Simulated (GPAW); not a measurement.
## How InTe absorbs and reflects light

Aim: the dielectric function of InTe, and the optical constants that follow from it.

Method: DFT, PBE, plane-wave PAW (GPAW data sets), scalar-relativistic, RPA, optical limit, in GPAW 26.7.0.

### Step 1. Set-up

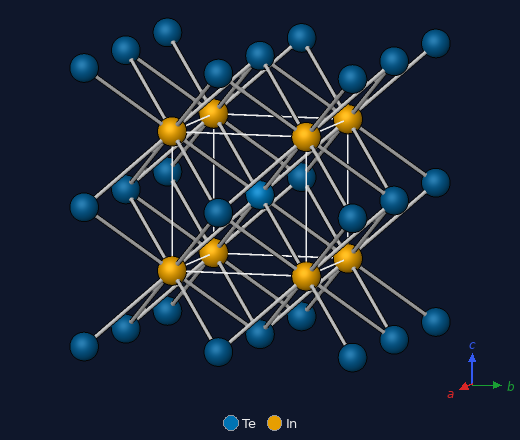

The cell as given, slightly off an axis (tellurium blue, indium orange). Some periodic images of atoms are drawn too.

Coordinates:

```cif
data_structure
_symmetry_space_group_name_H-M 'P 1'
_symmetry_Int_Tables_number 1
_cell_length_a 3.6100
_cell_length_b 3.6100
_cell_length_c 3.6100
_cell_angle_alpha 90.000
_cell_angle_beta 90.000
_cell_angle_gamma 90.000
_cell_volume 47.05
loop_
_atom_site_label
_atom_site_type_symbol
_atom_site_fract_x
_atom_site_fract_y
_atom_site_fract_z
_atom_site_occupancy
Te1 Te 0.50000 0.50000 0.50000 1
In2 In 0.00000 0.00000 0.00000 1
```

### Step 2. Bands for the response

The response needs many more empty bands than the density does.

This step: DFT, PBE, plane-wave PAW (GPAW data sets), scalar-relativistic, bands at fixed density (GPAW 26.7.0).

File nscf.py:

```python
from ase.dft.bandgap import bandgap
from gpaw import GPAW, FermiDirac

calc = GPAW('gs.gpw').fixed_density(kpts={'size': (12, 12, 12), 'gamma': True}, nbands=30, convergence={'bands': 24},
                                    occupations=FermiDirac(0.05), txt='nscf.txt')
print('gap (eV)', bandgap(calc, output=None)[0])
print('direct gap (eV)', bandgap(calc, direct=True, output=None)[0])
calc.write('full.gpw', mode='all')
```

Launch:

```bash
$ OMP_NUM_THREADS=1 python nscf.py
```

Numbers of over 12 decimals in the logs are rounded to 6 here.

Log:

```text
Diagonalizing LCAO Hamiltonian
Converting LCAO to pw mode
convergence criteria:
- Maximum integral of absolute [eigenst]ate change: 4e-08 eV^2 / valence electron
maximum number of iterations: 150

SCF iterations
|iter     |      energy | eigst |  dens |
|iter:   1||             | +2.92 |       |
|iter:   2||             | +1.13 |       |
|iter:   3||             | -0.49 |       |
|iter:   4||             | -1.93 |       |
|iter:   5||             | -3.10 |       |
|iter:   6||             | -4.18 |       |
|iter:   7||             | -5.27 |       |
|iter:   8||             | -6.17 |       |
|iter:   9||             | -7.02 |       |
|iter:  10||             | -7.83c|       |
SCF steps: 10
  __  _  _
 | _ |_)|_||  |
 |__||  | ||/\| - 26.7.0

Versions:
  Python: 3.12.14
  ASE:    3.29.0
  Numpy:  2.5.5
  Scipy:  1.18.1
  Libxc:  7.0.0

Input parameters:
  mode=PW(ecut=450.000000),
  convergence={'bands': 24},
  gpts=array([18, 18, 18]),
  kpts=MonkhorstPack(size=(12, 12, 12), gamma=True),
  maxiter=150,
  nbands=30,
  occupations=Occupations(name='fermi-dirac', width=0.05, fixmagmom=False),
  parallel={},
  xc=XC(name='PBE')

--- standard output ---
gap (eV) 0.0
direct gap (eV) 0.0
```

Run time: 44 s. Hardware: 1 thread of Arm Neoverse V1, shared host; peak memory 0.19 GiB.

### Step 3. Dielectric function, RPA

Local fields let the induced charge screen the field inside the cell, which as a rule lowers ε, most along directions where the density is uneven.

This step: DFT, PBE, plane-wave PAW (GPAW data sets), scalar-relativistic, RPA, optical limit (GPAW 26.7.0).

File df.py:

```python
from gpaw.response.df import DielectricFunction

df = DielectricFunction('full.gpw', frequencies={'type': 'nonlinear', 'domega0': 0.03, 'omega2': 8},
                        ecut=50,
                        eta=0.2,
                        nbands=24,
                        rate=0.03,
                        txt='df.txt')
for direction in ['x']:
    df.get_dielectric_function(xc='RPA', direction=direction, filename=f'df_{direction}.csv')
```

Launch:

```bash
$ OMP_NUM_THREADS=1 python df.py
```

Log:

```text
Using integrator: PointIntegrator
NonLinearFrequencyDescriptor(from 0.000 to 37.002 eV, 424 points)
Nonperiodic BCs:  [False False False]
Using integrator: PointIntegrator
NonLinearFrequencyDescriptor(from 0.000 to 37.002 eV, 424 points)
Nonperiodic BCs:  [False False False]
Using integrator: PointIntegrator

Calculating chi0 body with:
    Ground state adapter containing:
    Number of spins: 1
    Number of kpoints: 1728
    Number of irreducible kpoints: 84
    Number of completely occupied states: 7
    Number of partially occupied states: 13

    Linear response parametrization:
    q_c: [0.0, 0.0, 0.0]
    Number of frequency points: 424
    Planewave cutoff: 50.0
    Number of bands: 24
    Number of planewaves: 33
    Broadening (eta): 0.2

Integrating chi0 body.

Symmetries of q_c:
    Direct symmetries (Uq -> q): 48
    Indirect symmetries (TUq -> q): 0
In total 48 allowed symmetries.

84 groups of equivalent kpoints. 95.138889% reduction.

Integral kind: spectral function

Calculating chi0 optical extensions with:
    Ground state adapter containing:
    Number of spins: 1
    Number of kpoints: 1728
    Number of irreducible kpoints: 84
    Number of completely occupied states: 7
    Number of partially occupied states: 13

    Linear response parametrization:
    Number of frequency points: 424
    Planewave cutoff: 50.0
    Number of bands: 24
    Number of planewaves: 33
    Broadening (eta): 0.2
Integrating chi0 head and wings.

Symmetries of q_c:
    Direct symmetries (Uq -> q): 48
    Indirect symmetries (TUq -> q): 0
In total 48 allowed symmetries.

84 groups of equivalent kpoints. 95.138889% reduction.

Integral kind: spectral function wings

Calculating drude chi0 with:
    Number of frequency points:424
    Plasma frequency decay rate: 0.03 eV

    Ground state adapter containing:
    Number of spins: 1
    Number of kpoints: 1728
    Number of irreducible kpoints: 84
    Number of completely occupied states: 7
    Number of partially occupied states: 13

Symmetries of q_c:
    Direct symmetries (Uq -> q): 48
    Indirect symmetries (TUq -> q): 0
In total 48 allowed symmetries.

84 groups of equivalent kpoints. 95.138889% reduction.

Integral kind: intraband
Plasma frequency:
[[10.32-0.j  0.  -0.j  0.  +0.j]
 [ 0.  -0.j 10.32-0.j  0.  +0.j]
 [ 0.  +0.j  0.  +0.j 10.32-0.j]]
```

The job ended after 11 s (1 thread; peak memory 0.24 GiB).

The Im ε, E ∥ x has structure finer than the step of the table below, so its rows give means over 1 eV, whole bins alone (the curve runs from 0.305 to 15.0 eV). Peaks (eV: height): 2.1: 25.8, 2.9: 20.0.

Sum at mesh points, not converged in k. The Im ε, E ∥ x by photon energy; means over each step:

```csv
photon energy (eV),"Im ε, E ∥ x"
1,20.8
2,22.5
3,17.6
4,11.9
5,7.19
6,4.54
7,3.18
8,1.95
9,1.25
10,1.10
11,0.611
12,0.586
13,0.588
14,0.504
```

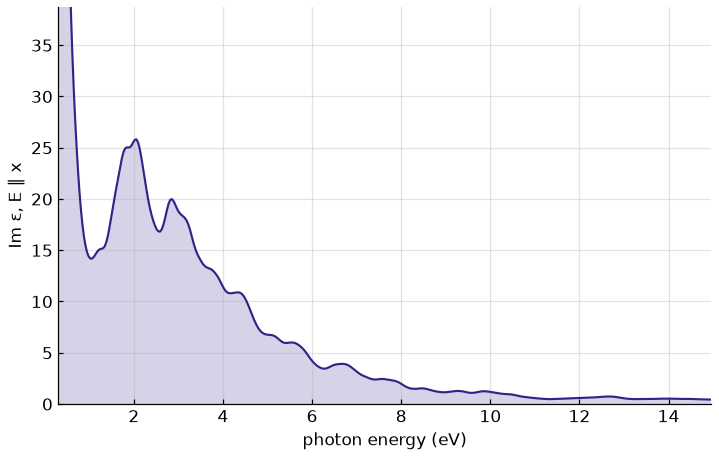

Im ε, E ∥ x, plotted against photon energy. Below 1 eV the curve runs off the scale.

Values under 1 per cm are given as 1; sum at mesh points, not converged in k. Absorption coefficient, E ∥ x against photon energy:

```csv
photon energy (eV),"absorption coefficient, E ∥ x (1/cm)"
1.01,9.2e5
1.99,9.4e5
3.02,1.2e6
3.98,1.4e6
4.98,1.5e6
6.02,1.7e6
6.99,1.7e6
8.03,1.7e6
9.02,1.5e6
10.03,1.5e6
11.03,1.4e6
12.02,1.2e6
13.00,1.2e6
14.04,1.1e6
```

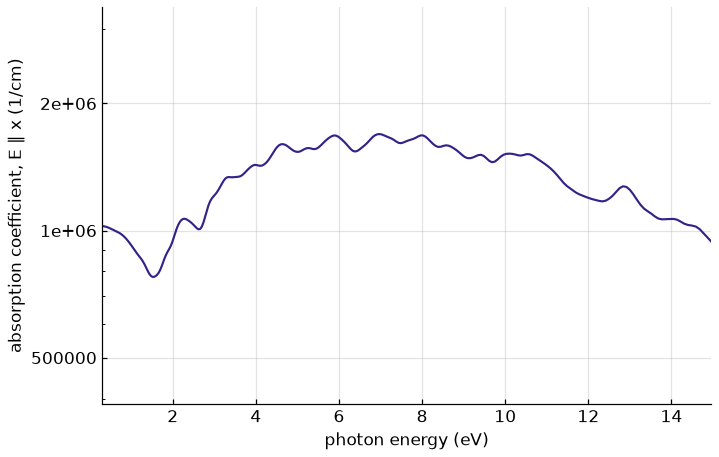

Absorption coefficient, E ∥ x against photon energy.

The Im ε, E ∥ x has structure finer than the step of the table below, so its rows give means over 1 eV, whole bins alone (the curve runs from 0.305 to 15.0 eV). Peaks (eV: height): without local fields 2.1: 27.0, 2.9: 21.9; with local fields 2.1: 25.8, 2.9: 20.0.

Sum at mesh points, not converged in k. Table of Im ε, E ∥ x by photon energy; means over each step:

```csv
photon energy (eV),without local fields,with local fields
1,21.0,20.8
2,23.4,22.5
3,19.5,17.6
4,13.1,11.9
5,7.58,7.19
6,4.74,4.54
7,3.26,3.18
8,1.91,1.95
9,1.26,1.25
10,1.12,1.10
11,0.632,0.611
12,0.656,0.586
13,0.560,0.588
14,0.427,0.504
```

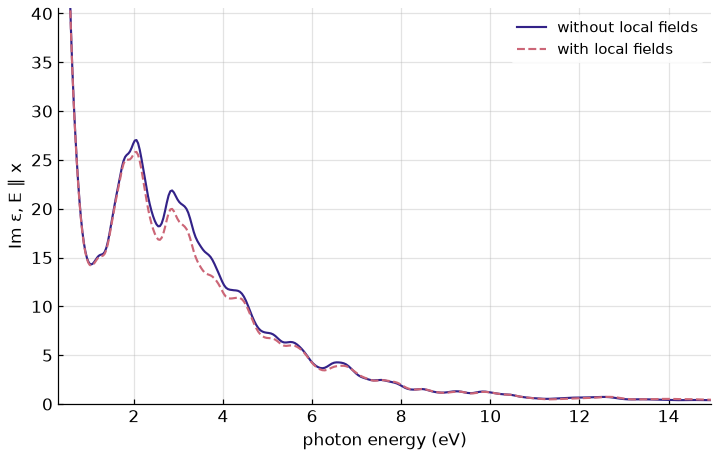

Im ε, E ∥ x against photon energy. Below 1 eV the curve runs off the scale.

Sum at mesh points, not converged in k. The loss function −Im 1/ε at q → 0, E ∥ x by energy loss; read off at these points:

```csv
energy loss (eV),"loss function −Im 1/ε at q → 0, E ∥ x"
1,0.00205
2,0.0298
3,0.0409
4,0.0504
5,0.0621
6,0.0646
7,0.0845
8,0.0964
9,0.144
10,0.206
11,0.201
12,0.525
13,0.575
14,1.11
```

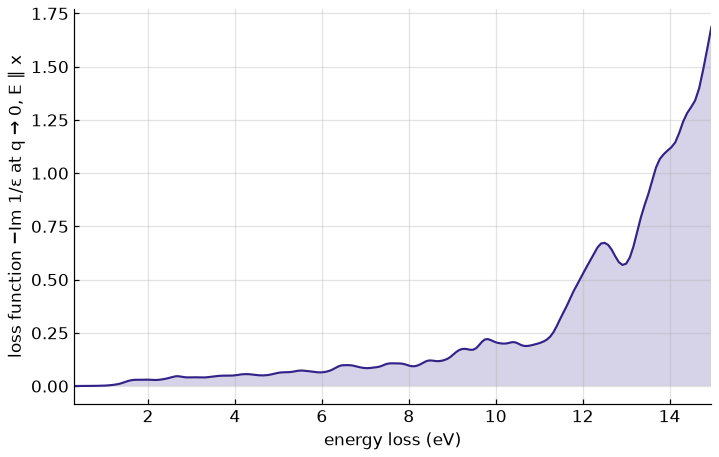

Loss function −Im 1/ε at q → 0, E ∥ x, plotted against energy loss.

The reflectivity at normal incidence, E ∥ x has structure finer than the step of the table below, so its rows give means over 1 eV, whole bins alone (the curve runs from 0.305 to 15.0 eV). Peaks (eV: height): 4.7: 69.9, 6.1: 71.2, 8.1: 73.0, 11.2: 71.7, 13.1: 55.0.

Sum at mesh points, not converged in k. Reflectivity at normal incidence, E ∥ x against photon energy; means over each step:

```csv
photon energy (eV),"reflectivity at normal incidence, E ∥ x (%)"
1,93.8
2,71.1
3,65.4
4,65.7
5,67.7
6,68.0
7,67.0
8,69.5
9,68.2
10,63.5
11,70.0
12,55.4
13,50.6
14,42.4
```

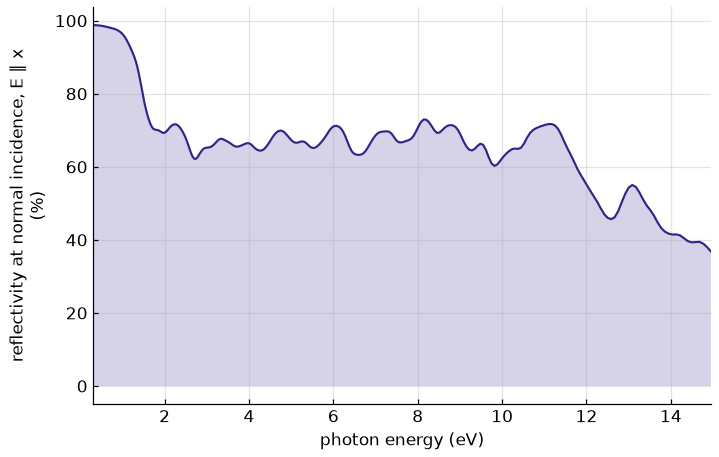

Reflectivity at normal incidence, E ∥ x, plotted against photon energy.

From ε follow the optical constants at some laser and lamp lines:

```csv
wavelength (nm),n,k,R (%),1/α
1550,0.82,12.012,97.8,10 nm
1064,1.00,7.417,93.2,11 nm
532,2.20,4.499,71.2,9.4 nm
450,2.52,3.791,62.3,9.4 nm
405,2.33,3.971,65.3,8.1 nm
365,1.92,3.885,67.5,7.5 nm
248,1.11,3.032,67.4,6.5 nm
```

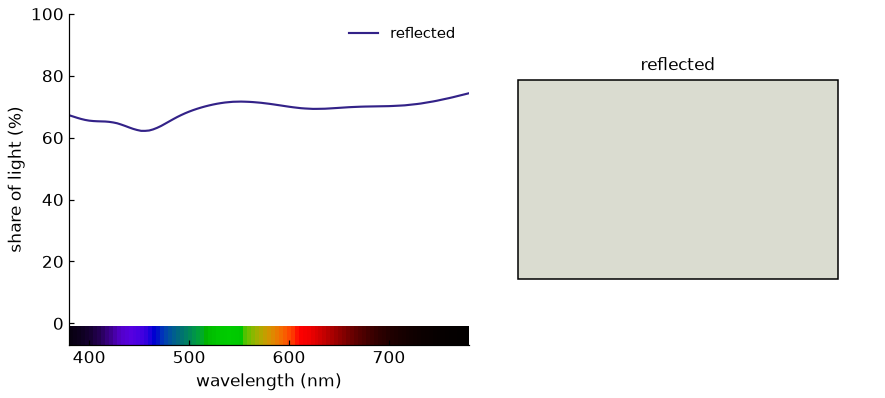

Light reflected across the visible range, with the colour that it makes of daylight (sRGB).

A polished face would reflect 70 % of daylight and look faintly yellow-green (CIE x = 0.319, y = 0.342 under D65).

### Step 4. What came out

What this shows: At this level (PBE, RPA) InTe is a metal. The mesh is too coarse to trust the carriers' weight, the reflectivity or the colour to better than tens of per cent. A polished face would reflect 70 % of daylight and look faintly yellow-green (CIE x = 0.319, y = 0.342 under D65). The carriers' damping of 0.03 eV is typed, not computed; it shapes the response at the lowest energies. Spin-orbit coupling is left out although heavy atoms are present. GPAW's carrier term has the form −ωp²/(ω + i·rate)², which damps like twice the rate and fails at low energy, so the curves leave the lowest energies out. The sum runs over mesh points 0.15 Å⁻¹ apart with no interpolation, so peaks are partly noise of the mesh, and the Drude plasma energy, a sum over the Fermi surface, isn't converged.

[Machine, clock and banner lines and Python warnings are left out of the logs.]

[Logs are printed without paths, hosts, clocks, repeated set-up lines and the standing remarks that a program may print on its own settings, such as how far it seeks lower states.]

[Hosts, paths, dates, database ids (printed as entryN), source tags and the programs' standing remarks are cut or masked in the printed files.]
